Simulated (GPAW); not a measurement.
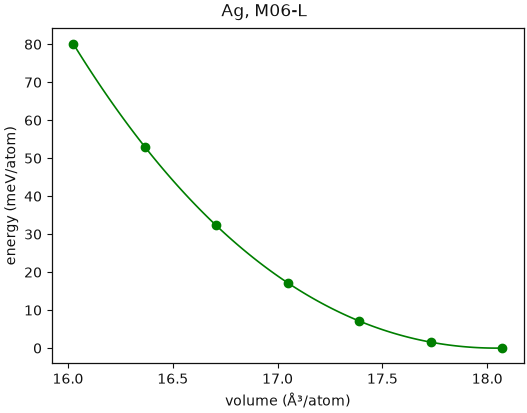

The figure shows the energy against volume for Ag, space group Fm-3m (No. 225).

Cell as given: a = 2.889 Å, b = 2.889 Å, c = 2.889 Å, α = 60.00°, β = 60.00°, γ = 60.00°; 1 atom.

How it was computed, with GPAW 26.7.0: PAW DFT in plane waves, on a grid or in atomic orbitals, no spin polarisation; energies at scaled volumes of the given cell, shape and fractions fixed, counted from the fit's minimum, third-order Birch-Murnaghan fit. Level: M06-L.

k mesh 11×11×11; occupations Fermi–Dirac; smearing width 0.05 eV; potentials GPAW PAW data sets (gpaw data 1.2.1); wave cutoff 600 eV; program settings basis pw.

Question: Give the fitted equation-of-state parameters.

Answer: A third-order Birch–Murnaghan fit gives V0 = 18.04 Å³/atom, B0 = 89.4 GPa and B′ = 5.1.

Limits of the calculation: the fit and the printed pressures don't fully agree, or the minimum lies near the end of the range.

The computed values:

| volume (Å³/atom) | energy (meV/atom) |
| --- | --- |
| 16.03 | 80.14 |
| 16.37 | 53.04 |
| 16.71 | 32.31 |
| 17.05 | 17.18 |
| 17.39 | 7.16 |
| 17.73 | 1.57 |
| 18.07 | 0.01 |

Timing: the M06-L equation of state behind this took 12 min of wall time on one thread of Arm Neoverse V1. The host was shared with other jobs.
